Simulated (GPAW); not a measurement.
# KCeS2: which magnetic order is lowest

Does KCeS2 prefer parallel or opposed moments, or none?

Program: GPAW 26.7.0. Level of theory: PBE with U = 6 eV on Ce f; plane waves with GPAW's PAW setups, scalar-relativistic. Results are calculated unless marked as measured.

**1. Set-up**

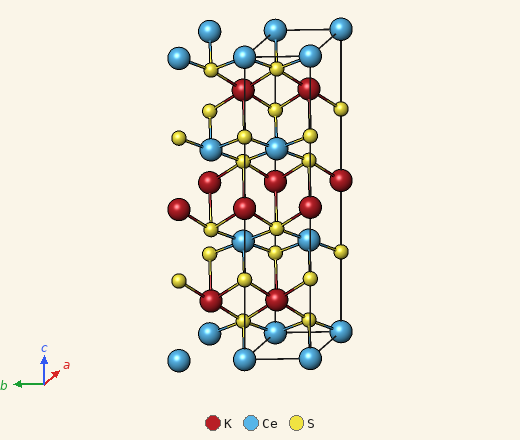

The starting structure, seen from a free direction (potassium red, cerium blue, sulfur yellow). 1×2×1 cells are drawn. This picture shows the conventional cell, with its axes. Bonds to atoms that aren't drawn are left out. Some periodic images of atoms are drawn too.

Structure file:

```
K Ce S
1.0
     2.11792    1.22278    7.32508
    -2.11792    1.22278    7.32508
     0.00000   -2.44556    7.32508
K Ce S
1 1 2
Direct
  0.50000 0.50000 0.50000
  0.00000 0.00000 0.00000
  0.26388 0.26388 0.26388
  0.73612 0.73612 0.73612
```

The cell comes from a database of computed structures and need not be the stable phase.

**2. Order 1, typed as ferro +**

Parallel moments need no larger cell; this start tests for a ferromagnetic state only. A Hubbard term is added for the open shell, at a value in common use.

File order1.py:

```python
import json
import numpy as np
from ase import Atoms
from ase.parallel import paropen, parprint
from gpaw import GPAW

atoms = Atoms(['K', 'Ce', 'S', 'S'],
    cell=[[2.11791868, 1.22278092, 7.32507657],
         [-2.11791868, 1.22278092, 7.32507657],
         [0.0, -2.44556184, 7.32507657]],
    scaled_positions=[[0.5, 0.5, 0.5],
         [0.0, 0.0, 0.0],
         [0.26388192, 0.26388192, 0.26388192],
         [0.73611808, 0.73611808, 0.73611808]],
    pbc=True,
    magmoms=[0.0, 1.0, 0.0, 0.0])
atoms.calc = GPAW(mode={'name': 'pw', 'ecut': 700},
    xc='PBE',
    kpts={'size': (6, 6, 6), 'gamma': True},
    occupations={'name': 'fermi-dirac', 'width': 0.02},
    convergence={'density': 1e-05, 'energy': 1e-05},
    maxiter=200,
    setups={'Ce': ':f,6.0'},
    txt='order1.txt')
e = atoms.get_potential_energy(force_consistent=True)
res = {'free_energy': e, 'energy_sigma0': atoms.get_potential_energy(), 'fermi_energy': atoms.calc.get_fermi_level()}
res['moments'] = atoms.get_magnetic_moments().tolist()
res['total'] = atoms.get_magnetic_moment()
parprint('site moments (muB):', np.round(res['moments'], 3))
parprint(f"total moment: {res['total']:.3f} muB")
parprint(f'free energy: {e:.6f} eV')
atoms.calc.write('order1.gpw')
with paropen('results.json', 'w') as f:
    json.dump(res, f)
```

The run is started by

```
$ OMP_NUM_THREADS=1 mpirun -n 2 gpaw python order1.py > order1.log
```

Numbers of over 12 decimals in the logs are rounded to 6 here.

Output:

```text
UserWarning: The angles between your unit-cell vectors are 31.8, 31.8 and 31.8 degrees.  Results may be wrong!  Please Niggli-reduce your unit-cell so that the angles are closer to 90 degrees:

  from ase.build import niggli_reduce
  niggli_reduce(atoms)

UserWarning: The angles between your unit-cell vectors are 31.8, 31.8 and 31.8 degrees.  Results may be wrong!  Please Niggli-reduce your unit-cell so that the angles are closer to 90 degrees:

  from ase.build import niggli_reduce
  niggli_reduce(atoms)

site moments (muB): [-0.     0.95  -0.022 -0.022]
total moment: 1.000 muB
free energy: -20.446928 eV

--- order1.txt ---
Input parameters:
  mode=PW(ecut=700),
  convergence={'density': 1e-05, 'energy': 1e-05},
  kpts=MonkhorstPack(size=(6, 6, 6), gamma=True),
  maxiter=200,
  occupations=Occupations(name='fermi-dirac', width=0.02),
  setups={'Ce': ':f,6.0'},
  xc=XC(name='PBE')

Diagonalizing LCAO Hamiltonian
Converting LCAO to pw mode

       S

       K

       S

       Ce

Atoms  # Å, Bohr magnetons
|   | symbol |         x |         y |         z |    initial magnetic moments |
|---|--------|-----------|-----------|-----------|-----------------------------|
| 0 |      K |  0.000000 |  0.000000 | 10.987615 | ( 0.0000,  0.0000,  0.0000) |
| 1 |     Ce |  0.000000 |  0.000000 |  0.000000 | ( 0.0000,  0.0000,  1.0000) |
| 2 |      S | -0.000000 | -0.000000 |  5.798866 | ( 0.0000,  0.0000,  0.0000) |
| 3 |      S |  0.000000 |  0.000000 | 16.176364 | ( 0.0000,  0.0000,  0.0000) |

Unit cell  # Å
| periodic |         x |         y |        z |  lengths |    angles |
|----------|-----------|-----------|----------|----------|-----------|
|      yes |  2.117919 |  1.222781 | 7.325077 | 7.722533 | 31.834863 |
|      yes | -2.117919 |  1.222781 | 7.325077 | 7.722533 | 31.834863 |
|      yes |  0.000000 | -2.445562 | 7.325077 | 7.722533 | 31.834863 |

Number of symmetries: 12

BZ-sampling:
  Number of BZ points: 216
  Number of IBZ points: 32

  Monkhorst-Pack size: [6, 6, 6]
  Monkhorst-Pack shift: [0.083333, 0.083333, 0.083333]

K-points  # in reciprocal-cell coordinates
|     |                                coordinates |     weight |
|-----|--------------------------------------------|------------|
|   0 | (  0.00000000,   0.00000000,   0.00000000) | 0.00462963 |
|   1 | (  0.16666667,   0.00000000,  -0.16666667) | 0.02777778 |
|   2 | (  0.16666667,   0.00000000,   0.00000000) | 0.02777778 |
|   3 | (  0.16666667,   0.16666667,  -0.16666667) | 0.02777778 |
|   4 | (  0.16666667,   0.16666667,   0.00000000) | 0.02777778 |
|   5 | (  0.16666667,   0.16666667,   0.16666667) | 0.00925926 |
|   6 | (  0.33333333,  -0.16666667,  -0.16666667) | 0.02777778 |
|   7 | (  0.33333333,   0.00000000,  -0.33333333) | 0.02777778 |
|   8 | (  0.33333333,   0.00000000,  -0.16666667) | 0.05555556 |
|   9 | (  0.33333333,   0.00000000,   0.00000000) | 0.02777778 |
| ... |                                            |            |
|  31 | (  0.50000000,   0.50000000,   0.50000000) | 0.00462963 |

Plane wave coefficients: 4818
Cutoff: 700.0 eV

Spin-components: 2 (collinear spins)
Bands:           25
Projectors:      23
Spin-degeneracy: 1
Datatype:        complex128

Parallelization:
  kpt:    2
  domain: 1
  band:   1

Density:
  Valence electrons: 33.0
  Components: 2
  Grid points: [48 48 48]
  Charge: 0.0  # |e|

Potential:
  Grid points: [48 48 48]

species:
  K:
    name:    Potassium
    Z:       19.0
    valence: 9
    core:    10
    charge:  0.0  # [|e|]
    compensation charges:
      type: gauss
      rc: 0.35  # [Å]
      lmax: 2
    cutoffs:
      filter: 1.91  # [Å]
      core: 1.27  # [Å]
    projectors
    | kind |    occ | energy [eV] | rcut [Å] |
    |------|--------|-------------|----------|
    |   3s |  2.000 |     -35.338 |    1.122 |
    |   4s |  1.000 |      -2.319 |    1.122 |
    |   3p |  6.000 |     -18.813 |    1.106 |
    |    p |        |       8.398 |    1.106 |
    |    d |        |       0.000 |    0.937 |

    Using partial waves for K as LCAO basis

  Ce:
    name:    Cerium
    Z:       58.0
    valence: 12
    core:    46
    charge:  0.0  # [|e|]
    Hubbard: {U: 6.0,  # eV
              l: 3,
              scale: True}
    compensation charges:
      type: gauss
      rc: 0.35  # [Å]
      lmax: 2
    cutoffs:
      filter: 1.17  # [Å]
      core: 2.14  # [Å]
    projectors
    | kind |    occ | energy [eV] | rcut [Å] |
    |------|--------|-------------|----------|
    |   5s |  2.000 |     -40.589 |    1.164 |
    |   6s |  2.000 |      -3.745 |    1.164 |
    |   5p |  6.000 |     -23.225 |    1.164 |
    |   6p |  0.000 |      -1.348 |    1.164 |
    |   5d |  1.000 |      -3.058 |    1.164 |
    |   4f |  1.000 |      -5.376 |    1.164 |
    |    d |        |      24.153 |    1.164 |
    |    f |        |      21.835 |    1.164 |

    Using partial waves for Ce as LCAO basis

  S:
    name:    Sulfur
    Z:       16.0
    valence: 6
    core:    10
    charge:  0.0  # [|e|]
    compensation charges:
      type: gauss
      rc: 0.24  # [Å]
      lmax: 2
    cutoffs:
      filter: 1.77  # [Å]
      core: 1.66  # [Å]
    projectors
    | kind |    occ | energy [eV] | rcut [Å] |
    |------|--------|-------------|----------|
    |   3s |  2.000 |     -17.254 |    0.974 |
    |   3p |  4.000 |      -7.008 |    0.979 |
    |    s |        |       9.957 |    0.974 |
    |    p |        |      20.203 |    0.979 |
    |    d |        |       0.000 |    0.900 |

    Using partial waves for S as LCAO basis

Reference energy: -279201.815678  # eV

eigensolver:
  PPCG
  Converge bands: occupied
  niter=2

density mixing:
  MSR1-Mixer
  Pratt-step length: 0.05
  Maximum mixing coefficient: 0.75
  Old densities: 10
  SVD Regularization: 0.005
  Good broyden scale: 1.0
  Trust region scale: 1.0
  Backstep threshold: 4.0
  History deletion threshold: 6.0
  Fourier metric: weight=20.0, sigma=0.015

occupation numbers:
  Fermi-Dirac:
    width: 0.0200  # eV

poisson solver:
  ecut: 5600.0  # eV

xc functional:
  name: PBE with 2 nearest neighbor stencil

convergence criteria:
- Maximum integral of absolute [dens]ity change: 1e-05 electrons / valence electron
- Maximum [total energy] change in last 3 cyles: 1e-05 eV / valence electron
- Maximum integral of absolute [eigenst]ate change: 4e-08 eV^2 / valence electron
maximum number of iterations: 200

SCF iterations
|iter     |      energy | eigst |  dens |  magmom |
|---------|-------------|-------|-------|---------|
|iter:   1|  -21.123199 | -0.32 |       |  +0.9970|
|iter:   2|  -20.655355 | -1.93 | -0.92 |  +0.9972|
|iter:   3|  -20.007637 | -1.43 | -0.97 |  +0.9982|
|iter:   4|  -20.283587 | -1.83 | -1.22 |  +0.9992|
|iter:   5|  -20.363482 | -2.15 | -1.53 |  +0.9998|
|iter:   6|  -20.382353 | -2.76 | -2.06 |  +1.0000|
|iter:   7|  -20.391520 | -3.27 | -2.53 |  +1.0000|
|iter:   8|  -20.396654 | -3.66 | -2.79 |  +1.0000|
|iter:   9|  -20.402593 | -3.43 | -2.96 |  +1.0000|
|iter:  10|  -20.411325 | -3.30 | -2.92 |  +1.0000|
|iter:  11|  -20.419811 | -3.29 | -2.94 |  +1.0000|
|iter:  12|  -20.428774 | -3.10 | -3.04 |  +1.0000|
|iter:  13|  -20.433701 | -3.45 | -3.06 |  +1.0000|
|iter:  14|  -20.434647 | -4.35 | -3.16 |  +1.0000|
|iter:  15|  -20.437696 | -3.22 | -3.23 |  +1.0000|
|iter:  16|  -20.438310 | -4.42 | -3.15 |  +1.0000|
|iter:  17|  -20.440555 | -3.34 | -3.52 |  +1.0000|
|iter:  18|  -20.441735 | -3.86 | -3.23 |  +1.0000|
|iter:  19|  -20.442167 | -3.52 | -4.02 |  +1.0000|
|iter:  20|  -20.442207 | -4.52 | -3.82 |  +1.0000|
|iter:  21|  -20.442209c| -5.69 | -4.00 |  +1.0000|
|iter:  22|  -20.442193c| -4.98 | -4.32 |  +1.0000|
|iter:  23|  -20.442207c| -5.48 | -4.21 |  +1.0000|
|iter:  24|  -20.442191c| -5.68 | -4.86 |  +1.0000|
|iter:  25|  -20.442200c| -6.23 | -4.80 |  +1.0000|
|iter:  26|  -20.442203c| -6.83 | -5.29c|  +1.0000|
|iter:  27|  -20.442204c| -7.37 | -5.65c|  +1.0000|
|iter:  28|  -20.442204c| -7.89c| -6.21c|  +1.0000|

Converged in 28 steps
Energy contributions relative to reference atoms: (reference = -279201.815678)

Energy contributions:
  Kinetic:          18.952802
  Coulomb:         -18.539607
  Zero:             -0.731489
  External:          0.000000
  Xc:              -20.119187
  Entropy:          -0.009449
  Spinorbit:         0.000000
  ----------------------------
  Free energy:     -20.446928
  Extrapolated:    -20.442204

dipole moment: (0.000000, -0.000000, -139.790664)  # |e|*Ang

Total magnetic moment: (0.000000, 0.000000, 1.000000)

Local magnetic moments
|        x |        y |         z |
|----------|----------|-----------|
| 0.000000 | 0.000000 | -0.000188 |  # K    0
| 0.000000 | 0.000000 |  0.949930 |  # Ce   1
| 0.000000 | 0.000000 | -0.022103 |  # S    2
| 0.000000 | 0.000000 | -0.022103 |  # S    3

Fermi level: 6.126
Eigenvalues  # (at kpt = [0.000, 0.000, 0.000])
| band index |      eig [eV] | occ [0-1] |      eig [eV] | occ [0-1] |
|------------|---------------|-----------|---------------|-----------|
|          0 |       -29.139 |     1.000 |       -28.658 |     1.000 |
|        ... |               |           |               |           |
|          8 |        -6.646 |     1.000 |        -6.663 |     1.000 |
|          9 |        -5.698 |     1.000 |        -5.703 |     1.000 |
|         10 |         1.761 |     1.000 |         1.772 |     1.000 |
|         11 |         2.605 |     1.000 |         2.633 |     1.000 |
|         12 |         2.605 |     1.000 |         2.633 |     1.000 |
|         13 |         3.904 |     1.000 |         3.899 |     1.000 |
|         14 |         3.908 |     1.000 |         4.110 |     1.000 |
|         15 |         3.908 |     1.000 |         4.110 |     1.000 |
|         16 |         6.571 |     0.000 |         7.832 |     0.000 |
|         17 |         6.571 |     0.000 |         7.832 |     0.000 |
|         18 |         7.637 |     0.000 |         8.158 |     0.000 |
|         19 |         7.637 |     0.000 |         8.220 |     0.000 |
|         20 |         8.119 |     0.000 |         9.062 |     0.000 |
|         21 |         8.190 |     0.000 |         9.550 |     0.000 |
|         22 |         8.754 |     0.000 |         9.550 |     0.000 |
|         23 |         9.004 |     0.000 |         9.734 |     0.000 |
|         24 |         9.005 |     0.000 |         9.769 |     0.000 |

No gap
No difference between direct/indirect transitions
```

Elapsed: 7.2 min, on 2 MPI ranks of Arm Neoverse V2, shared host; peak memory 1 GiB.

The program warns that the cell vectors are strongly skewed. A reduced cell would be the safer input.

Spin moment in the augmentation sphere by atom:

```
atom  spin moment in the augmentation sphere (μB)
  K1                                        0.000
 Ce2                                        0.950
  S3                                       -0.022
  S4                                       -0.022
```

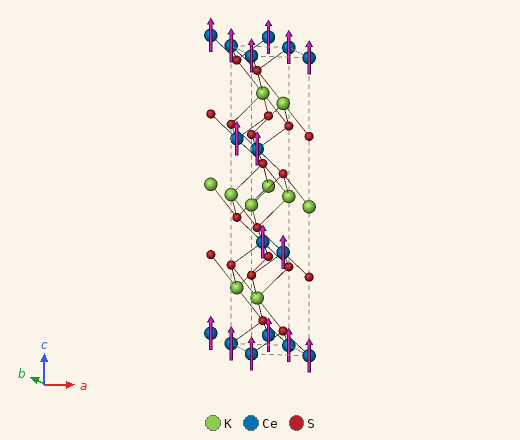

Spin moment in the augmentation sphere as arrows, the longest 0.950 μB. Up and down stand for the sign. Arrows give size and sign along the axis of quantisation, drawn up and down the page. Bonds to atoms that aren't drawn are left out. 1×2×1 conventional cells are drawn. Some periodic images of atoms are drawn too.

This step gave:

```
magnetization : 1 μB
final state   : ferromagnetic
```

After 28 cycles the largest moment stands at 0.950 μB.

(Continued in part 2 of 2.)

[Logs and program files are shortened in this print: banners, set-up blocks, solver, clock and traceback lines can be left out without a mark of their own.]

[Logs are printed without paths, hosts, clocks, repeated set-up lines and the standing remarks that a program may print on its own settings, such as how far it seeks lower states.]

[Hosts, paths, dates, database ids (printed as entryN), source tags and the programs' standing remarks are cut or masked in the printed files.]

[Where a cell is said to come from a database of computed structures, the database is the Materials Project.]
